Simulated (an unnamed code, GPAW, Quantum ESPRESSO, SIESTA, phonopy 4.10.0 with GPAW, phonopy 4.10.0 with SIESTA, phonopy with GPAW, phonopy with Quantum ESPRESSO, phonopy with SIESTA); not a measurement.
# BeS (F-43m): phonons from several programs, part 2 of 3

How far do programs and bases agree on the phonons of BeS (F-43m)?

Quantum ESPRESSO 7.5; DFT PBE, plane waves, GBRV ultrasoft pseudopotentials (first level; the others are named where they enter).

So far, highest frequency (cm⁻¹): step 5 (from forces to phonons, Quantum ESPRESSO PBE (own cell)) 649.

The database entry behind the starting cell differs from later determinations by our own check (0.1 to 0.3 % short, probably kX units), so it need not match the best structure at ambient conditions.

### 7. Displaced cells, SIESTA PBE SZP (own cell)

Level of this step: DFT PBE, numerical atomic orbitals (SZP), PseudoDojo norm-conserving pseudopotentials converted to PSML (SIESTA).

The input, forces.py:

```python
import os
import numpy as np
from ase.io import read, write
from ase.units import Rydberg
from ase.calculators.siesta import Siesta
from ase.calculators.siesta.parameters import Species
from glob import glob

def calculator(label):
    return Siesta(label='siesta', directory=label, command='mpirun -n 4 siesta < PREFIX.fdf > PREFIX.out', xc='PBE', basis_set='SZP',
                  energy_shift=0.002 * Rydberg, mesh_cutoff=800 * Rydberg, spin='non-polarized', pseudo_path=os.path.abspath('pseudo'), symlink_pseudos=True,
                  species=[Species(symbol=e, basis_set='SZP', pseudopotential=e + '.psml') for e in ['Be', 'S']],
                  fdf_arguments={'kgrid.MonkhorstPack': ['4 0 0 0.0', '0 4 0 0.0', '0 0 4 0.0'], 'SCF.DM.Tolerance': 1e-6, 'MaxSCFIterations': 200, 'SCF.MustConverge': True,
                                 'ElectronicTemperature': '0.01 eV', 'SCF.Mixer.Weight': 0.2, 'SCF.Mixer.History': 8, 'Diag.ParallelOverK': True, 'PAO.Polarization.NonPerturbative': True,
                                 'Grid.CellSampling': ['0.5 0.5 0.0', '0.5 0.0 0.5', '0.0 0.5 0.5']})

forces = []
for name in sorted(glob('POSCAR-*')):
    atoms = read(name, format='vasp')
    atoms.calc = calculator(name.replace('POSCAR', 'disp'))
    forces.append(atoms.get_forces())
    print(name, 'energy', round(atoms.get_potential_energy(), 6), 'eV  largest force', round(float(abs(forces[-1]).max()), 5), 'eV/A', flush=True)
np.save('forces.npy', np.array(forces))
```

The input, POSCAR:

```
Be S 
 1.0000000000000000
    -2.4448955000000003    0.0000000000000000    2.4448955000000003
     0.0000000000000000    2.4448954999999994    2.4448954999999999
    -2.4448955000000003    2.4448954999999999    0.0000000000000000
 Be  S  
   1   1
Direct
 -0.0000000000000000  0.0000000000000000  0.0000000000000000
  0.2500000000000001  0.2500000000000000  0.2500000000000000
```

The input, displace.py:

```python
import phonopy
from phonopy.interface.calculator import read_crystal_structure, write_supercells_with_displacements

cell, info = read_crystal_structure('POSCAR', interface_mode='vasp')
ph = phonopy.Phonopy(cell, supercell_matrix=[2, 2, 2], primitive_matrix='P')
ph.generate_displacements(distance=0.01)
write_supercells_with_displacements('vasp', ph.supercell, ph.supercells_with_displacements)
ph.save('phonopy_disp.yaml')
print(len(ph.supercells_with_displacements), 'displaced supercells of', len(ph.supercell), 'atoms')
```

Started as:

```bash
python displace.py
python forces.py
```

The program printed:

```text
POSCAR-001 energy -5449.033684 eV  largest force 0.11341 eV/A
POSCAR-002 energy -5449.033551 eV  largest force 0.13302 eV/A
```

Worked out from the results:

| Item | Value |
| --- | --- |
| net force left over, by displaced cell | 0.00301, 0.00291 eV/Å |

The largest force components lie between 0.11 and 0.13 eV/Å.

### 8. From forces to phonons, SIESTA PBE SZP (own cell)

The input, phonons.py:

```python
import numpy as np
import phonopy

ph = phonopy.load('phonopy_disp.yaml', produce_fc=False, is_nac=False)
f = np.load('forces.npy')
ph.forces = f - f.mean(axis=1, keepdims=True)
ph.produce_force_constants()
ph.symmetrize_force_constants()
ph.run_mesh([2, 2, 2], is_gamma_center=True)
for q, w, x in zip(ph.mesh.qpoints, ph.mesh.weights, ph.mesh.frequencies):
    print('q', np.round(q, 4), 'weight', w, 'THz', np.round(x, 3))
ph.run_mesh([15, 15, 15], is_gamma_center=True)
ph.run_thermal_properties(temperatures=[100, 300], cutoff_frequency=0.05)
for t, F, S, C in zip(*ph.thermal_properties.thermal_properties):
    print(f'T {t:.0f} K  F {F:.3f} kJ/mol  S {S:.3f} J/K/mol  Cv {C:.3f} J/K/mol')
```

Started as:

```bash
python phonons.py
```

The program printed:

```text
q [0. 0. 0.] weight 1 THz [-0.     0.     0.    22.808 22.808 22.808]
q [-0.5  0.   0. ] weight 4 THz [ 4.947  4.947 13.024 22.458 22.458 22.515]
q [-0.5 -0.5  0. ] weight 3 THz [ 6.969  6.969 13.412 21.638 21.638 23.809]
T 100 K  F 18.030 kJ/mol  S 4.809 J/K/mol  Cv 9.886 J/K/mol
T 300 K  F 14.936 kJ/mol  S 26.153 J/K/mol  Cv 30.971 J/K/mol
```

Worked out from the results:

| Quantity | Value |
| --- | --- |
| mean frequency | 506.3 cm⁻¹ |
| Debye temperature (second moment) | 1052 K |
| logarithmic mean frequency | 426.5 cm⁻¹ |
| highest optical zone-centre mode (no LO-TO term) | 760.8 cm⁻¹ |
| lowest optical zone-centre mode | 760.8 cm⁻¹ |
| lowest mode on the q mesh (acoustic ones at the zone centre apart) | 165.0 cm⁻¹ |
| zero-point energy per atom | 94.16 meV |
| heat capacity at 300 K | 15.49 J/(mol atoms K) |
| vibrational entropy at 300 K | 13.09 J/(mol atoms K) |

No LO-TO term; unit eigenvectors of the mass-weighted matrix. Modes at Γ, with each element's share of the kinetic energy:

```
mode  frequency (cm⁻¹)  symmetry  Be %  S %
   1               0.0        T2    22   78
   2               0.0        T2    22   78
   3               0.0        T2    22   78
   4             760.8        T2    78   22
   5             760.8        T2    78   22
   6             760.8        T2    78   22
```

Frequencies (cm⁻¹) at each irreducible wavevector; negative means imaginary. Frequencies by wavevector:

```
q (fractions)  star  mode 1  mode 2  mode 3  mode 4  mode 5  mode 6
        0 0 0     1       0       0       0   760.8   760.8   760.8
     -0.5 0 0     4     165     165   434.4   749.1   749.1     751
  -0.5 -0.5 0     3   232.5   232.5   447.4   721.8   721.8   794.2
```

Phonopy, no LO-TO term. The phonon branches at the labelled points (cm⁻¹):

```
    point  branch 1  branch 2  branch 3  branch 4  branch 5  branch 6
        Γ         0         0         0       761       761       761
        X       232       232       447       722       722       794
        U       215       297       426       718       731       783
jump to K       215       297       426       718       731       783
        Γ         0         0         0       761       761       761
        L       165       165       434       749       749       751
        W       270       273       422       725       725       779
        X       232       232       447       722       722       794
```

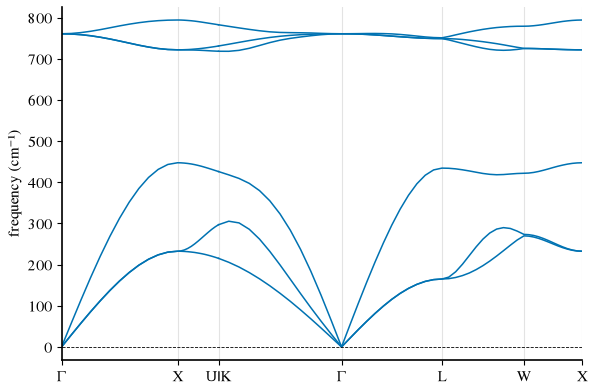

Phonon branches along the path.

The phonon density of states has structure finer than the step of the table below, so its rows give means over 50 cm⁻¹, whole bins alone (the curve runs from -10 to 828 cm⁻¹). Peaks (cm⁻¹: height): Be 738.3: 0.0451; S 216.6: 0.0127, 416.8: 0.0207, 743.5: 0.0104.

Phonopy on the run's constants, 19x19x19 mesh, Gaussian sigma 6.0 cm-1. The phonon density of states by wavenumber; means over each step; values in 1/cm⁻¹/cell:

```
wavenumber (cm⁻¹)       Be        S
               50   1.4e-4   4.9e-4
              100   5.7e-4  0.00206
              150  0.00182  0.00675
              200  0.00305   0.0116
              250  0.00213  0.00877
              300   9.5e-4  0.00462
              350   3.1e-4  0.00249
              400   4.7e-4   0.0104
              450   6.0e-5  0.00332
              500        0        0
              550        0        0
              600        0        0
              650        0        0
              700  0.00650   9.3e-4
              750   0.0362  0.00758
              800  0.00783   9.8e-4
```

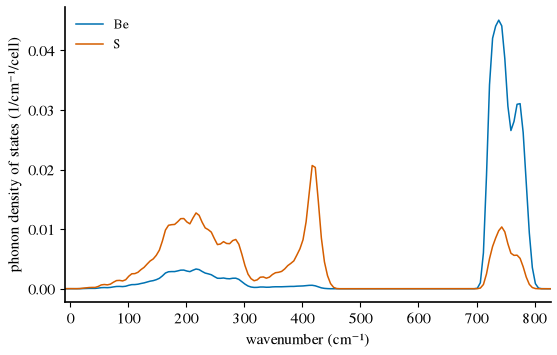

Phonon density of states against wavenumber.

Harmonic thermodynamic functions per atom, summed by phonopy over a mesh off the zone centre; melting is ignored. Thermodynamic functions:

```
T (K)  F_vib (meV/atom)  S (J/mol-atom/K)  C_V (J/mol-atom/K)
    0             94.16                 0                   0
   50             94.11             0.413                1.25
  100             93.43             2.414               4.947
  200             88.19             7.751               10.89
  300             77.37             13.09               15.49
  400             61.21             17.99               18.52
  500             40.26             22.34                20.4
  600             15.08             26.18               21.61
  700            -13.85             29.57                22.4
  800             -46.1              32.6               22.95
  900            -81.33             35.33               23.34
 1000            -119.2             37.81               23.63
```

The highest mode goes from 649 cm⁻¹ in the first level to 794 cm⁻¹, in a cell 0.8 % larger, far more than the cell should explain.

### 9. Side by side: Quantum ESPRESSO PBE GBRV ultrasoft 45 (own cell) and SIESTA PBE SZP (own cell)

Modes are matched by rank at each shared wavevector, so modes of unlike symmetry can be paired where their order differs.

Worked out from the results:

| Item | Value |
| --- | --- |
| root-mean-square difference | 156.0 cm⁻¹ |
| largest difference | 222.2 cm⁻¹ |
| root-mean-square difference on the path | 141.4 cm⁻¹ |
| largest difference on the path | 222.2 cm⁻¹ |

The 12 of 15 modes that differ most. Frequencies side by side:

```
q (reciprocal lattice)  mode  Quantum ESPRESSO PBE GBRV ultrasoft 45 (own cell) (cm⁻¹)  SIESTA PBE SZP (own cell) (cm⁻¹)
                 0 0 0     4                                                     558.3                             760.8
                 0 0 0     5                                                     558.3                             760.8
                 0 0 0     6                                                     558.3                             760.8
              -0.5 0 0     3                                                     367.5                             434.4
              -0.5 0 0     4                                                       537                             749.1
              -0.5 0 0     5                                                       537                             749.1
              -0.5 0 0     6                                                     603.3                               751
           -0.5 -0.5 0     1                                                     233.2                             232.5
           -0.5 -0.5 0     3                                                     368.1                             447.4
           -0.5 -0.5 0     4                                                     499.6                             721.8
           -0.5 -0.5 0     5                                                     499.6                             721.8
           -0.5 -0.5 0     6                                                     649.3                             794.2
```

Lines: Quantum ESPRESSO PBE GBRV ultrasoft 45 (own cell). Phonon branches along the path, in cm⁻¹:

```
point  branch 1  branch 2  branch 3  branch 4  branch 5  branch 6
    Γ         0         0         0       558       558       558
    X       233       233       368       500       500       649
    U       215       290       345       511       530       613
    K       215       290       345       511       530       613
    Γ         0         0         0       558       558       558
    L       164       164       368       537       537       603
    W       263       268       338       506       564       585
    X       233       233       368       500       500       649
```

The same for SIESTA PBE SZP (own cell):

(Unchanged from step 8.)

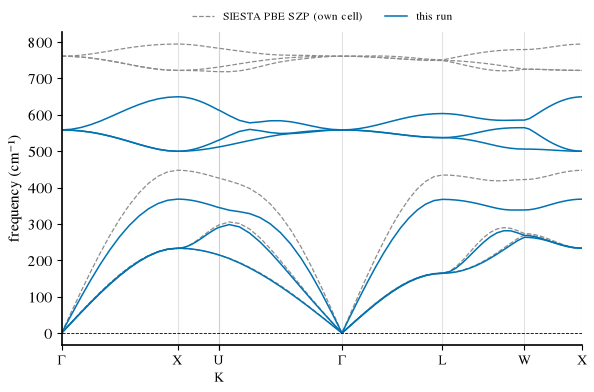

Phonon branches along the path; dashed: SIESTA PBE SZP (own cell).

Differences on the mesh leave out the acoustic modes at Γ and count each listed wavevector once.

The largest difference on the solved modes is 222.2 cm⁻¹, 34 % of the first level's highest frequency, between 500 and 722 cm⁻¹ as paired by rank. With one functional a miss of this size is no scatter between programs: it points to the atomic-orbital basis or the pseudopotentials of the second run.

### 10. Displaced cells, GPAW PBE dzp

Atomic orbitals (dzp) on a grid make a smaller and less complete basis than plane waves.

This step: DFT PBE, scalar-relativistic, numerical atomic orbitals (dzp), GPAW PAW setups (GPAW 26.7.0).

The input, forces.py:

```python
import os
import numpy as np
from ase.io import read, write
from gpaw import GPAW, FermiDirac
from glob import glob
from ase.parallel import parprint, world

def calculator(label):
    return GPAW(mode='lcao', basis='dzp', h=0.14, xc='PBE', kpts={'size': (4, 4, 4), 'gamma': True},
                occupations=FermiDirac(0.01), convergence={'density': 1e-7}, maxiter=200, txt=label + '.txt')

forces = []
for name in sorted(glob('POSCAR-*')):
    atoms = read(name, format='vasp')
    atoms.calc = calculator(name.replace('POSCAR', 'disp'))
    forces.append(atoms.get_forces())
    parprint(name, 'energy', round(atoms.get_potential_energy(), 6), 'eV  largest force', round(float(abs(forces[-1]).max()), 5), 'eV/A', flush=True)
if world.rank == 0:
    np.save('forces.npy', np.array(forces))
```

The input, POSCAR:

```
Be S 
 1.0000000000000000
    -2.4386302000000000    0.0000000000000000    2.4386301999999991
     0.0000000000000000    2.4386301999999995    2.4386302000000000
    -2.4386302000000000    2.4386301999999986    0.0000000000000000
 Be  S  
   1   1
Direct
 -0.0000000000000000  0.0000000000000000  0.0000000000000000
  0.2500000000000001  0.2500000000000000  0.2500000000000000
```

displace.py is that of step 7.

Started as:

```bash
python displace.py
mpirun -n 4 gpaw python forces.py
```

The program printed:

```text
POSCAR-001 energy -73.881823 eV  largest force 0.07363 eV/A
POSCAR-002 energy -73.882004 eV  largest force 0.05554 eV/A
```

Worked out from the results:

* net force left over, by displaced cell: 4.80e-4, 0.03393 eV/Å

The largest force components lie between 0.056 and 0.074 eV/Å. The forces don't sum to zero: up to 0.034 eV/Å is left over, a ripple of the grid that the frequencies inherit.

### 11. Force constants by phonopy, GPAW PBE dzp

phonons.py is that of step 8.

Started as:

```bash
python phonons.py
```

The program printed:

```text
q [0. 0. 0.] weight 1 THz [-0.     0.     0.    16.427 16.427 16.427]
q [-0.5  0.   0. ] weight 4 THz [-2.711 -2.711  9.558 17.097 17.097 19.553]
q [-0.5 -0.5  0. ] weight 3 THz [ 3.819  3.819  9.608 16.212 16.212 20.761]
T 100 K  F 12.798 kJ/mol  S 10.250 J/K/mol  Cv 12.638 J/K/mol
T 300 K  F 8.297 kJ/mol  S 34.182 J/K/mol  Cv 32.459 J/K/mol
```

Worked out from the results:

- share of modes beyond 3i cm⁻¹ on the dense interpolated mesh: 0.0862
- lowest frequency on the path: -90.43 cm⁻¹
- highest optical zone-centre mode (no LO-TO term): 547.9 cm⁻¹
- lowest optical zone-centre mode: 547.9 cm⁻¹
- lowest mode on the q mesh (acoustic ones at the zone centre apart): -90.43 cm⁻¹

No LO-TO term; unit eigenvectors of the mass-weighted matrix. Modes at Γ, with each element's share of the kinetic energy:

```
mode  frequency (cm⁻¹)  symmetry  Be %  S %
   1               0.0        T2    22   78
   2               0.0        T2    22   78
   3               0.0        T2    22   78
   4             547.9        T2    78   22
   5             547.9        T2    78   22
   6             547.9        T2    78   22
```

(Part 2 of 3 ends here.)

[Host names and launcher messages were left out of these logs when they were recorded.]

[Logs are printed without paths, hosts, clocks, repeated set-up lines and the standing remarks that a program may print on its own settings, such as how far it seeks lower states.]

[Hosts, paths, dates, database ids (printed as entryN), source tags and the programs' standing remarks are cut or masked in the printed files.]
